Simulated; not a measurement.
# V_Ca in CaO (Fm-3m), charge +1

How does the lattice of CaO (Fm-3m) respond to V_Ca at charge +1, and which states lie at the filling edge? The model is a cell of 54 host atoms with 1 Ca taken out.

Method: plane-wave PAW DFT, r2SCAN; relaxation and single points of a defect supercell at fixed charge in a uniform background.

In doubt: warnings of the run leave room for a lower electronic state, so energies may not be the lowest and differences between runs may mislead.

**1. Starting point**

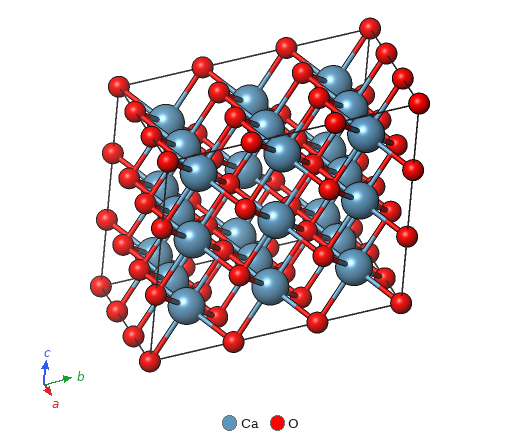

Start, viewed slightly off an axis; calcium blue, oxygen red. Bonds to atoms that aren't drawn are left out. Some periodic images of atoms are drawn too.

The cell holds 53 atoms: 26 Ca and 27 O. Its edges and angles: a = 10.173 Å, b = 10.173 Å, c = 10.173 Å, α = 60.0°, β = 60.0°, γ = 60.0°. It derives from CaO (space group Fm-3m). Nearest the centre at fractional (0.667, 0.667, 0.333): O28 at 2.40 Å, O32 at 2.40 Å, O44 at 2.40 Å, O34 at 2.40 Å, O46 at 2.40 Å, O50 at 2.40 Å, Ca21 at 3.39 Å, Ca45 at 3.39 Å. The cell carries charge +1.

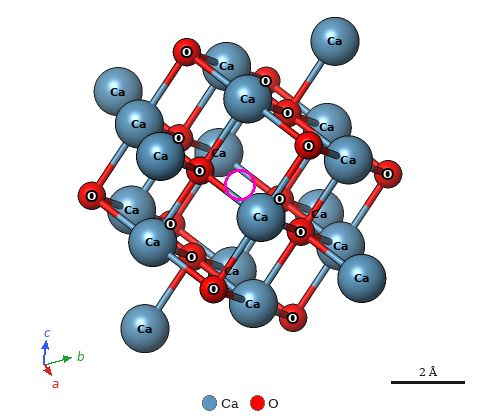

The atoms within 5 Å of the centre. A ring marks the centre wherever it is empty.

Coordinates:

```xyz
53
Lattice="0.0000 7.1931 7.1931 7.1931 0.0000 7.1931 7.1931 7.1931 0.0000" Properties=species:S:1:pos:R:3 pbc="T T T"
Ca    0.0000    0.0000    0.0000
O     2.3977    2.3977    2.3977
Ca    2.3977    2.3977    0.0000
O     4.7954    4.7954    2.3977
Ca    4.7954    4.7954    0.0000
O     7.1931    7.1931    2.3977
Ca    2.3977    0.0000    2.3977
O     4.7954    2.3977    4.7954
Ca    4.7954    2.3977    2.3977
O     7.1931    4.7954    4.7954
Ca    7.1931    4.7954    2.3977
O     9.5908    7.1931    4.7954
Ca    4.7954    0.0000    4.7954
O     7.1931    2.3977    7.1931
Ca    7.1931    2.3977    4.7954
O     9.5908    4.7954    7.1931
Ca    9.5908    4.7954    4.7954
O    11.9885    7.1931    7.1931
Ca    0.0000    2.3977    2.3977
O     2.3977    4.7954    4.7954
Ca    2.3977    4.7954    2.3977
O     4.7954    7.1931    4.7954
Ca    4.7954    7.1931    2.3977
O     7.1931    9.5908    4.7954
Ca    2.3977    2.3977    4.7954
O     4.7954    4.7954    7.1931
Ca    4.7954    4.7954    4.7954
O     7.1931    7.1931    7.1931
Ca    7.1931    7.1931    4.7954
O     9.5908    9.5908    7.1931
Ca    4.7954    2.3977    7.1931
O     7.1931    4.7954    9.5908
Ca    7.1931    4.7954    7.1931
O     9.5908    7.1931    9.5908
Ca    9.5908    7.1931    7.1931
O    11.9885    9.5908    9.5908
Ca    0.0000    4.7954    4.7954
O     2.3977    7.1931    7.1931
Ca    2.3977    7.1931    4.7954
O     4.7954    9.5908    7.1931
Ca    4.7954    9.5908    4.7954
O     7.1931   11.9885    7.1931
Ca    2.3977    4.7954    7.1931
O     4.7954    7.1931    9.5908
Ca    4.7954    7.1931    7.1931
O     7.1931    9.5908    9.5908
Ca    7.1931    9.5908    7.1931
O     9.5908   11.9885    9.5908
Ca    4.7954    4.7954    9.5908
O     7.1931    7.1931   11.9885
O     9.5908    9.5908   11.9885
Ca    9.5908    9.5908    9.5908
O    11.9885   11.9885   11.9885
```

Known beforehand: the electronic dielectric constant, 3.85, and the static one, 16.67, computed on the host (DFPT, PBEsol, on the r2SCAN cell), and a cell off the functional's own equilibrium shifts the ionic part.

The cell's shortest repeat is 10.2 Å.

The run is spin-polarised, with the moment locked to 1 μB.

**2. Relaxation, r2SCAN**

Each atom starts 0.05 Å or so off its site in a random direction: a symmetric start keeps its symmetry, and would miss off-centre moves and Jahn–Teller distortions. Forces are taken at one point at (¼, ¼, ¼). The cell holds 1 electron fewer than the neutral one, with a uniform background that keeps it neutral on the whole. The electron count is odd, so at least one spin is unpaired; this run locks the moment at 1 μB.

A first try with fixed occupations did not converge (151 cycles in all, 6.8 min). This run has a Fermi–Dirac width of 0.01 eV.

qp1_M1.relax_smeared/input.yaml reads:

```yaml
crystal:
  lattice:
    - [0.0, 2.39769239, 2.39769239]
    - [2.39769239, 0.0, 2.39769239]
    - [2.39769239, 2.39769239, 0.0]
  atoms:
    - { symbol: Ca, position: [0.0, 0.0, 0.0] }
    - { symbol: O, position: [0.5, 0.5, 0.5] }
  supercell: [3, 3, 3]
  defects: [{ vacancy: 50 }]
total_charge: 1
basis:
  ecutwfc: 500
  xc_grid: 2
hamiltonian:
  xc: r2scan
  pseudopotentials: { kind: paw, paw: { folder: soft_1 } }
kpoints:
  mp_grid: { grid: [1, 1, 1], shift: [0.25, 0.25, 0.25] }
magnetization:
  spin_polarized: true
  initial_magnetization: 1
  spin_locking: { lock_magnetization: hard }
scf:
  occupations: { method: fermi_dirac, width: 0.01 }
  max_iter: 80
output:
  forces: true
  charged_corrections: { epsilon: 3.85, static_epsilon: 16.67 }
relax:
  f_tol: 0.02
  max_steps: 80
  random_displacement: { amplitude: 0.05, seed: 2846 }
checkpoint:
  write: "../qp1_M1.relax_smeared.run"
  compress: false
  write_wavefunctions: true
  write_every: 100000
```

Started as:

```console
$ dft run input.yaml --threads 4 --pin off --max-ram 15073MiB --backend cpu --events-out ev --progress --plain --runs-dir out
```

Numbers of over 12 decimals in the logs are rounded to 6 here.

What it wrote:

```text
[... repeated set-up lines and file paths are left out, and long positions are rounded to six places ...]
Warning: This run holds its total moment fixed (magnetization.spin_locking.lock_magnetization: hard) and mixes its density by anderson or broyden (scf.mixing.algorithm, typed or taken by auto). [...]
Engine: dft, aarch64-unknown-linux-gnu
Pseudopotentials: kind: paw
Pseudopotential: Ca, paw, valence charge 10, recommended cutoff 500 eV (meta_gga), soft_1/Ca.paw
Pseudopotential: O, paw, valence charge 6, recommended cutoff 500 eV (meta_gga), soft_1/O.paw
Functional definition: r2SCAN
  parameter k0 = 0.174
  parameter k1 = 0.065
  parameter a1 = 4.9479
  exchange = r2scan_x(k0 = k0, k1 = k1, a1 = a1)
  correlation = r2scan_c
Crystal: 53 atoms, lattice volume = 744.345 Å³
Basis set: ecut = 500 eV, 18883 PW (Γ), exchange–correlation on 150×150×150 points (8 copies of the dense FFT grid, shifted against one another)
Bands: 264, of which v1, the nominal top of the filled ones, is band 211 counted from 1 (210 counted from 0)
Symmetry: 1 space group operations
k-points: 1
Non-local potential: Ca, projectors of the file, l = 0: 3, l = 1: 2, l = 2: 2
Non-local potential: O, projectors of the file, l = 0: 2, l = 1: 2, l = 2: 1
PAW form: soft (Blöchl's): semilocal exchange-correlation on the pseudo side does not see the compensation charge
PAW frozen core: Ca, regenerated for the run's functional (the file was generated under x = pbe(κ = 0.804, μ = 0.219515), c = pbe(β = 0.066725))
PAW frozen core: O, regenerated for the run's functional (the file was generated under x = pbe(κ = 0.804, μ = 0.219515), c = pbe(β = 0.066725))
PAW one-centre angular grid: Ca, 302 points (default); XC on 160 Gauss nodes
PAW one-centre angular grid: O, 302 points (default); XC on 160 Gauss nodes
Initial density: superposition of atomic densities (chi_scale 0.1, normalization cell, long waves kept (reshape's long-wave potential 0.27 eV rms))
Starting moments: Σ|m| = 1 μB on 53 of 53 sites
Initial wavefunctions: pseudopotential atomic-orbital guess
Functional: x = r2scan, c = r2scan; τ floored in thin density (d = 2e-4 eV/Å³)
SCF iter   1: F=—  HF=-62825.015393 eV  |F-HF|=—  |Δ(HF+E_count)|=         —  Δρ=5.08e-2 (↑4.62e-2 ↓5.08e-2)  dr2=7.81e1  dr2_τ=4.52e-1  dr2_m=2.28e-1  M=1.000 μB ∫|m|=1.083 μB  β_m=1.20  ethr=3.10e-3  ⟨swp⟩=7.0  Hψ=2224  notcnv=0  defer=84
preconditioner: auto → Resta (q_TF=auto, 2.481 Å⁻¹)  ε∞=3.2  [insulator: Δε(μ)=0.134 eV  Ē_g=17.639 eV  σ=0.010 eV  W_gap=1.00  n_scr=180 (ndim 8)  ℏωp=26.1 eV  f_vac=0.002  D(μ)=0.43/eV (n_scr^D=0)  ε∞_Penn≈3.2]
spin=Collinear: Resta preconditioning applied to the charge; magnetization (m = ρ↑ − ρ↓) channel mixes plain (no charge-response kernel on spin).
SCF iter   2: F=—  HF=-62815.998473 eV  |F-HF|=—  |Δ(HF+E_count)|=    9.02e0  Δρ=2.84e-2 (↑2.55e-2 ↓2.84e-2)  dr2=2.75e1  dr2_τ=4.46e-1  dr2_m=1.63e-1  M=1.000 μB ∫|m|=1.262 μB  β_m=1.20  ethr=3.10e-3  ⟨swp⟩=3.5  Hψ=1267  notcnv=0  defer=92  κ⁻¹=1.0e0(r=1)
SCF iter   3: F=—  HF=-62814.944652 eV  |F-HF|=—  |Δ(HF+E_count)|=    1.05e0  Δρ=2.36e-2 (↑2.08e-2 ↓2.36e-2)  dr2=1.86e1  dr2_τ=3.09e-1  dr2_m=1.26e-1  M=1.000 μB ∫|m|=1.388 μB  β_m=1.20  ethr=3.10e-3  ⟨swp⟩=2.0  Hψ=836  notcnv=0  defer=92  κ⁻¹=2.9e-1(r=2)
SCF iter   4: F=—  HF=-62814.492713 eV  |F-HF|=—  |Δ(HF+E_count)|=   4.52e-1  Δρ=1.97e-2 (↑1.52e-2 ↓1.97e-2)  dr2=1.07e1  dr2_τ=1.01e-1  dr2_m=1.60e-1  M=1.000 μB ∫|m|=2.065 μB  β_m=1.20  ethr=3.10e-3  ⟨swp⟩=2.0  Hψ=503  notcnv=0  defer=92  κ⁻¹=6.8e-2(r=3)
SCF iter   5: F=—  HF=-62814.296038 eV  |F-HF|=—  |Δ(HF+E_count)|=   1.97e-1  Δρ=1.47e-2 (↑1.13e-2 ↓1.47e-2)  dr2=5.47e0  dr2_τ=5.86e-2  dr2_m=1.76e-1  M=1.000 μB ∫|m|=2.250 μB  β_m=1.20  ethr=2.55e-3  ⟨swp⟩=1.5  Hψ=609  notcnv=0  defer=92  κ⁻¹=2.3e-2(r=4)
SCF iter   6: F=—  HF=-62814.533599 eV  |F-HF|=—  |Δ(HF+E_count)|=   2.38e-1  Δρ=1.49e-2 (↑1.49e-2 ↓1.30e-2)  dr2=7.30e0  dr2_τ=1.03e-1  dr2_m=1.35e-1  M=1.000 μB ∫|m|=1.843 μB  β_m=1.20  ethr=1.30e-3  ⟨swp⟩=2.0  Hψ=640  notcnv=0  defer=92  κ⁻¹=1.3e-2(r=5)
SCF iter   7: F=—  HF=-62814.991874 eV  |F-HF|=—  |Δ(HF+E_count)|=   4.58e-1  Δρ=1.84e-2 (↑1.15e-2 ↓1.84e-2)  dr2=7.11e0  dr2_τ=8.01e-2  dr2_m=4.73e-1  M=1.000 μB ∫|m|=2.295 μB  β_m=1.20  ethr=1.30e-3  ⟨swp⟩=2.0  Hψ=731  notcnv=0  defer=92  κ⁻¹=6.7e-3(r=6)
SCF iter   8: F=—  HF=-62814.958378 eV  |F-HF|=—  |Δ(HF+E_count)|=   3.35e-2  Δρ=1.76e-2 (↑9.41e-3 ↓1.76e-2)  dr2=5.61e0  dr2_τ=6.57e-2  dr2_m=4.42e-1  M=1.000 μB ∫|m|=2.425 μB  β_m=1.20  ethr=1.30e-3  ⟨swp⟩=1.0  Hψ=436  notcnv=0  defer=92  κ⁻¹=1.2e-3(r=7)
SCF iter   9: F=—  HF=-62815.094646 eV  |F-HF|=—  |Δ(HF+E_count)|=   1.36e-1  Δρ=1.68e-2 (↑1.62e-2 ↓1.68e-2)  dr2=9.10e0  dr2_τ=9.16e-2  dr2_m=4.85e-1  M=1.000 μB ∫|m|=2.442 μB  β_m=1.20  ethr=1.30e-3  ⟨swp⟩=1.5  Hψ=523  notcnv=0  defer=92  κ⁻¹=1.6e-4(r=8)
SCF iter  10: F=—  HF=-62815.281968 eV  |F-HF|=—  |Δ(HF+E_count)|=   1.87e-1  Δρ=1.47e-2 (↑1.47e-2 ↓1.31e-2)  dr2=6.62e0  dr2_τ=6.52e-2  dr2_m=3.11e-1  M=1.000 μB ∫|m|=3.091 μB  β_m=1.20  ethr=1.30e-3  ⟨swp⟩=2.0  Hψ=544  notcnv=0  defer=92  κ⁻¹=2.0e-4(r=8)
SCF iter  11: F=—  HF=-62815.314971 eV  |F-HF|=—  |Δ(HF+E_count)|=   3.30e-2  Δρ=1.16e-2 (↑9.77e-3 ↓1.16e-2)  dr2=4.63e0  dr2_τ=3.68e-2  dr2_m=7.33e-2  M=1.000 μB ∫|m|=3.208 μB  β_m=1.20  ethr=1.30e-3  ⟨swp⟩=2.5  Hψ=811  notcnv=0  defer=92  κ⁻¹=4.7e-4(r=8)
SCF iter  12: F=—  HF=-62815.289130 eV  |F-HF|=—  |Δ(HF+E_count)|=   2.58e-2  Δρ=1.66e-2 (↑8.44e-3 ↓1.66e-2)  dr2=5.15e0  dr2_τ=5.78e-2  dr2_m=3.85e-1  M=1.000 μB ∫|m|=3.263 μB  β_m=1.20  ethr=1.10e-3  ⟨swp⟩=2.0  Hψ=519  notcnv=0  defer=92  κ⁻¹=6.1e-4(r=8)
SCF iter  13: F=—  HF=-62815.255401 eV  |F-HF|=—  |Δ(HF+E_count)|=   3.37e-2  Δρ=1.81e-2 (↑9.22e-3 ↓1.81e-2)  dr2=6.63e0  dr2_τ=6.42e-2  dr2_m=4.35e-1  M=1.000 μB ∫|m|=3.275 μB  β_m=1.20  ethr=1.10e-3  ⟨swp⟩=2.0  Hψ=622  notcnv=0  defer=92  κ⁻¹=5.4e-4(r=8)
SCF iter  14: F=—  HF=-62815.268629 eV  |F-HF|=—  |Δ(HF+E_count)|=   1.32e-2  Δρ=1.66e-2 (↑6.48e-3 ↓1.66e-2)  dr2=4.45e0  dr2_τ=4.93e-2  dr2_m=3.75e-1  M=1.000 μB ∫|m|=3.327 μB  β_m=1.20  ethr=1.10e-3  ⟨swp⟩=2.0  Hψ=519  notcnv=0  defer=92  κ⁻¹=8.8e-4(r=8)
SCF iter  15: F=—  HF=-62815.037098 eV  |F-HF|=—  |Δ(HF+E_count)|=   2.32e-1  Δρ=2.28e-2 (↑6.22e-3 ↓2.28e-2)  dr2=6.23e0  dr2_τ=9.50e-2  dr2_m=9.38e-1  M=1.000 μB ∫|m|=3.539 μB  β_m=1.20  ethr=1.06e-3  ⟨swp⟩=3.0  Hψ=916  notcnv=0  defer=92  κ⁻¹=4.5e-3(r=8)
[...]
SCF iter   3: F=—  HF=-62816.214916 eV  |F-HF|=—  |Δ(HF+E_count)|=   1.47e-3  Δρ=2.50e-5 (↑1.35e-5 ↓2.50e-5)  dr2=7.11e-6  dr2_τ=2.04e-7  dr2_m=9.42e-7  M=1.000 μB ∫|m|=2.282 μB  β_m=1.20  ethr=6.35e-9  ⟨swp⟩=2.0  Hψ=649  notcnv=0  defer=92  κ⁻¹=4.7e-2(r=2)
SCF iter   4: F=—  HF=-62816.214916 eV  |F-HF|=—  |Δ(HF+E_count)|=   1.18e-7  Δρ=8.82e-6 (↑8.63e-6 ↓8.82e-6)  dr2=1.61e-6  dr2_τ=3.27e-8  dr2_m=2.01e-8  M=1.000 μB ∫|m|=2.282 μB  β_m=1.20  ethr=1.69e-9  ⟨swp⟩=2.0  Hψ=612  notcnv=0  defer=92  κ⁻¹=6.0e-3(r=3)
SCF iter   5: F=—  HF=-62816.214916 eV  |F-HF|=—  |Δ(HF+E_count)|=   8.74e-8  Δρ=9.73e-6 (↑4.83e-6 ↓9.73e-6)  dr2=1.49e-6  dr2_τ=2.43e-8  dr2_m=1.36e-7  M=1.000 μB ∫|m|=2.282 μB  β_m=1.20  ethr=3.83e-10  ⟨swp⟩=2.0  Hψ=649  notcnv=0  defer=92  κ⁻¹=1.3e-3(r=4)
SCF iter   6: F=—  HF=-62816.214916 eV  |F-HF|=—  |Δ(HF+E_count)|=   6.16e-9  Δρ=4.29e-6 (↑4.29e-6 ↓3.42e-6)  dr2=3.81e-7  dr2_τ=6.08e-9  dr2_m=2.22e-8  M=1.000 μB ∫|m|=2.282 μB  β_m=1.20  ethr=3.53e-10  ⟨swp⟩=1.5  Hψ=525  notcnv=0  defer=92  κ⁻¹=6.9e-4(r=5)
SCF iter   7: F=—  HF=-62816.214916 eV  |F-HF|=—  |Δ(HF+E_count)|=   4.05e-8  Δρ=2.01e-6 (↑2.01e-6 ↓1.68e-6)  dr2=7.06e-8  dr2_τ=1.30e-9  dr2_m=3.28e-9  M=1.000 μB ∫|m|=2.282 μB  β_m=1.20  ethr=2.38e-11  ⟨swp⟩=2.0  Hψ=1518  notcnv=0  κ⁻¹=2.0e-4(r=6)
SCF iter   8: F=—  HF=-62816.214916 eV  |F-HF|=—  |Δ(HF+E_count)|=   2.74e-8  Δρ=1.72e-6 (↑1.13e-6 ↓1.72e-6)  dr2=4.37e-8  dr2_τ=7.61e-10  dr2_m=4.25e-9  M=1.000 μB ∫|m|=2.282 μB  β_m=1.20  ethr=1.68e-11  ⟨swp⟩=3.0  Hψ=1140  notcnv=0  κ⁻¹=2.8e-5(r=7)
SCF iter   9: F=-62816.214916 eV  HF=-62816.214916 eV  |F-HF|=3.34e-9  |Δ(HF+E_count)|=   1.15e-8  Δρ=9.49e-7 (↑9.49e-7 ↓8.39e-7)  dr2=1.39e-8  dr2_τ=2.47e-10  dr2_m=1.34e-9  M=1.000 μB ∫|m|=2.282 μB  ethr=1.04e-11  ⟨swp⟩=3.0  Hψ=1089  notcnv=0
SCF 10 converged in 9 iterations: F = -62816.214916 eV  dr2 = 1.39e-8
relax step  10: F+E_penalty+E_count = -62816.21491609 eV  Δ(F+E_penalty+E_count) = -9.632e-6 eV  max|allowed force component| = 1.273e-3 eV/Å  Δτ_max = 0.0005 Å  (9 SCF iters, accepted)
NSCF: frozen V_eff on 1 k-points
the band table was solved once a step of the walk had ended and its energy, with any forces and stress, was formed, with the checks that follow a solve (2360 applications of the Hamiltonian). They found nothing against the state; [...]
iter 1 solved again at ethr=3.30e-12 eV; its pass at ethr=3.10e-3 eV (dr2=1.39e-8 eV) is discarded
SCF iter   1: F=—  HF=-62816.214916 eV  |F-HF|=—  |Δ(HF+E_count)|=         —  Δρ=9.50e-7 (↑9.50e-7 ↓8.39e-7)  dr2=1.39e-8  dr2_τ=2.48e-10  dr2_m=1.34e-9  M=1.000 μB ∫|m|=2.282 μB  β_m=1.20  ethr=3.30e-12  ⟨swp⟩=2.0  Hψ=1696  notcnv=0
SCF iter   2: F=-62816.214916 eV  HF=-62816.214916 eV  |F-HF|=4.57e-9  |Δ(HF+E_count)|=   3.27e-9  Δρ=7.89e-7 (↑7.89e-7 ↓6.04e-7)  dr2=8.78e-9  dr2_τ=1.05e-10  dr2_m=6.21e-10  M=1.000 μB ∫|m|=2.283 μB  ethr=3.30e-12  ⟨swp⟩=2.0  Hψ=905  notcnv=0
SCF 11 converged in 2 iterations: F = -62816.214916 eV  dr2 = 8.78e-9
NSCF: frozen V_eff on 1 k-points
the band table was solved once a step of the walk had ended and its energy, with any forces and stress, was formed, with the checks that follow a solve (1757 applications of the Hamiltonian). They found nothing against the state; [...]
SCF converged after 2 iterations
Stability not checked: this state was not tested for a lower state beside it, because the mixer in use, unlike msr1, does not test its closes by its own steps (another_mixer; see scf.mixing.algorithm and scf.lower_state_search)
Magnetization: 1.0000 μB (211.0000 up, 210.0000 down)
Absolute magnetization: 2.2931 μB (∫|ρ↑−ρ↓|, with the PAW one-centre terms)
Spin contamination: 0.6104 ħ² per cell (⟨S²⟩ above its minimum at these occupations)
Per-site moments (μB) at R_I (Å): [(-0.00196022, 0.928277), (0.068414, 0.989446), (-0.000943103, 0.988837), [... 50 left out ...]
Free energy (F): -62816.214916 eV
Harris-Foulkes:  -62816.214916 eV  (|F-HF|=4.57e-9)
Internal energy: -62816.213692 eV  (E = F + TS)
E sigma→0 (E₀):  -62816.214304 eV
Entropy (-TS):   -0.001224 eV (-0.023 meV/atom)
Fermi energy:    6.849117 (↑ 6.845108, ↓ 6.861464) eV
--- Per-component energies (eV) ---
  E_band       = -3120.522194
  E_kinetic    = 11240.435852
  E_local      = -24537.805659  (includes V_loc(G=0)·N_el)
  E_nonlocal   = 3725.803412
  E_hartree    = 8249.645494
  E_xc         = -5260.325703
  E_vxc        = -7493.347801  (∫ρ·V_xc dr)
  E_paw        = -27091.539784  (= ΣΔE_a)
  E_vpaw       = -3017.188982  (= ΣTr[D̂ρ^β])
  E_aug_tail   = 0.007205  (compensation charges beyond the density's cutoff)
  E_vtau       = 462.282561  (kinetic-family band-sum trace: ∫τ·v_τ [+ j·A + Jᵃ·Aᵃ] dr)
  E_ewald      = -29135.834794
  E_core_change = -6.599714  (= ΣΔE_core)
  E_smearing   = -0.001224  (= −TS)
  E_closure    = -0.000000  (closes the sum)
  E_deformation_potential = 18.736342  (in the stress; not in F)
  Σ components = -62816.214916   (vs F -62816.214916, Δ=0.00e0)
--- Forces (eV/Å), atoms counted from 1 ---
  atom   1  Ca     0.00038247     0.00055006     0.00020192
  atom   2  O      0.00045840     0.00001402    -0.00032439
  [... 25 atoms left out ...]
  atom  28  O      0.00115265     0.00027080     0.00064927
  [... 3 atoms left out ...]
  atom  32  O      0.00088259    -0.00001955    -0.00037015
  atom  33  Ca     0.00049596     0.00014094     0.00084990
  atom  34  O      0.00053892     0.00047854     0.00008265
  atom  35  Ca     0.00053785     0.00034519    -0.00094675
  [... 8 atoms left out ...]
  atom  44  O      0.00093592    -0.00006046    -0.00015384
  atom  45  Ca     0.00084493    -0.00023539    -0.00066722
  atom  46  O      0.00096695    -0.00066662    -0.00027078
  [... 2 atoms left out ...]
  atom  49  Ca     0.00188125    -0.00034284    -0.00020073
  atom  50  O      0.00046189    -0.00013712    -0.00094667
  [... 3 atoms left out ...]
  max |Σ_I F_I| component: 4.02e-2 eV/Å
--- Charged-cell corrections in eV (Makov–Payne, q = +1.000 e, ε = 16.670) ---
  F (periodic)     = -62816.214916  (uncorrected; the corrections below are reported, never added to it)
  E_corr1          = +0.137647  (monopole, q²α_M/2εL)
  F Makov-Payne    = -62816.077269  (F + E_corr1; no measured alignment; for a localised charge, not one spread in a band: unchecked)
  no potential alignment in this run, which stands beside a crystal: run the host's input off dft write-host-input, and read the two finished runs by dft place-levels (neither reads a slab, a wire or a sheet, whose cell leaves a vacuum)
--- Band table (eV) ---
  k-point 0 ↑: bands = ["-31.9896", "-31.9540", "-31.9379", "-31.9341", [... 256 left out ...] "15.4811", "15.5148", "15.5157", "15.5283"]
  k-point 0 ↓: bands = ["-31.9914", "-31.9557", "-31.9392", "-31.9365", [... 256 left out ...] "15.4902", "15.5178", "15.5228", "15.5303"]
--- Relaxed structure (10 steps of the walk, 9 accepted, 0 SCFs on fresh bases) ---
  F+E_penalty+E_count = -62816.21491609 eV   max|allowed force component| = 1.273e-3 eV/Å
  atoms:
    - { symbol: Ca, position: [0.002067, 0.000862, -0.000389] }
    - { symbol: O, position: [0.166371, 0.166582, 0.167132] }
    [... 25 atoms left out ...]
    - { symbol: O, position: [0.487969, 0.488642, 0.512442] }
    [... 3 atoms left out ...]
    - { symbol: O, position: [0.487968, 0.845267, 0.155827] }
    - { symbol: Ca, position: [0.336734, 0.666925, 0.334140] }
    - { symbol: O, position: [0.486930, 0.845921, 0.513086] }
    - { symbol: Ca, position: [0.337804, 0.667911, 0.662516] }
    [... 8 atoms left out ...]
    - { symbol: O, position: [0.844954, 0.488005, 0.155185] }
    - { symbol: Ca, position: [0.666942, 0.337339, 0.333666] }
    - { symbol: O, position: [0.844490, 0.488109, 0.512740] }
    [... 2 atoms left out ...]
    - { symbol: Ca, position: [0.666943, 0.666444, 0.004521] }
    - { symbol: O, position: [0.844505, 0.845578, 0.155284] }
    [... 3 atoms left out ...]
```

The job ended after 20 min (4 threads of Arm Neoverse V1, shared host; peak memory 3.4 GiB).

(Continued in part 2 of 2.)

[Logs are printed without paths, hosts, clocks, repeated set-up lines and the standing remarks that a program may print on its own settings, such as how far it seeks lower states.]

[Hosts, paths, dates, database ids (printed as entryN), source tags and the programs' standing remarks are cut or masked in the printed files.]

[A defect's name tells the site on which it was built; relaxed atoms can leave that site.]

[For some hosts the program warned that the k-mesh of the response run may be too coarse for force constants and the static dielectric constant; such warnings are not shown here.]
